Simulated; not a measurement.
# Lattice vibrations of GaN along high-symmetry lines

GaN in the cubic space group F4̄3m; a = 4.455 Å. Frequencies computed with LDA by linear response on a 4 × 4 × 4 mesh of wavevectors (a plane-wave cutoff of 420 eV and 12 × 12 × 12 k-points), at the computed lattice constants. Acoustic and optical branches have colours of their own. The density of states beside it is slightly smoothed.

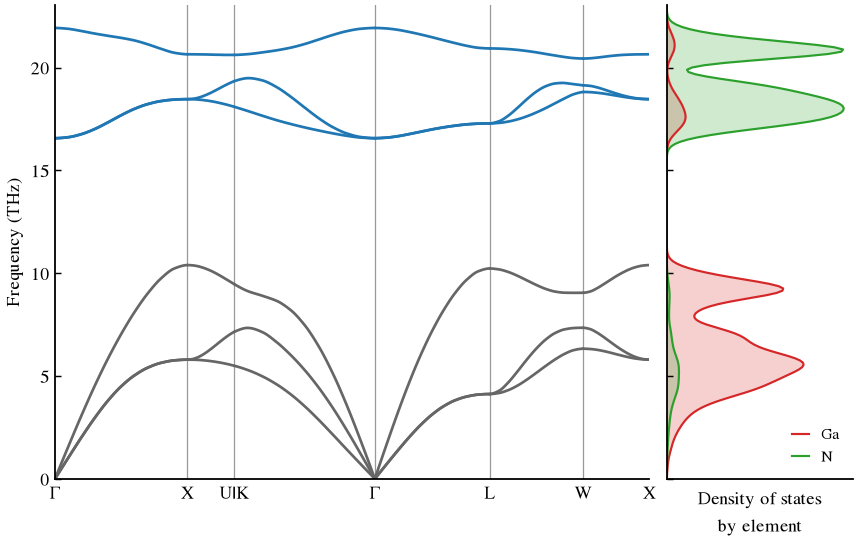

**What is the widest gap in the spectrum on these lines?** It runs from 10.39 to 16.56 THz, with three branches below it.

**Which of the acoustic branches coincide along a line from Γ?** Along Γ–X, for example, the two lowest branches coincide: they are the transverse acoustic pair, which reaches 5.79 THz at X.

**How many atoms does the primitive cell hold, judging by the number of branches?** Two: there are 6 branches, three for each atom.

**What do the slopes of the acoustic branches at Γ tell?** The slopes of the acoustic branches next to Γ give speeds of sound towards X of 4.6 km/s for the two transverse waves and 7.0 km/s for the longitudinal one.

Ga has most of the kinetic energy under the gap (about 95 %), N over it (about 95 %). Close to Γ the long-range electric field of the longitudinal optical vibrations matters: towards X the highest mode starts at 21.92 THz, while without that field no zone-centre mode would lie above 16.56 THz.

Run time: 2 min on 4 threads of Arm Neoverse V1, shared host (DFPT phonons, LDA, GaN, 2 atoms, k-mesh 12×12×12, cutoff 420 eV, q-mesh 4×4×4).
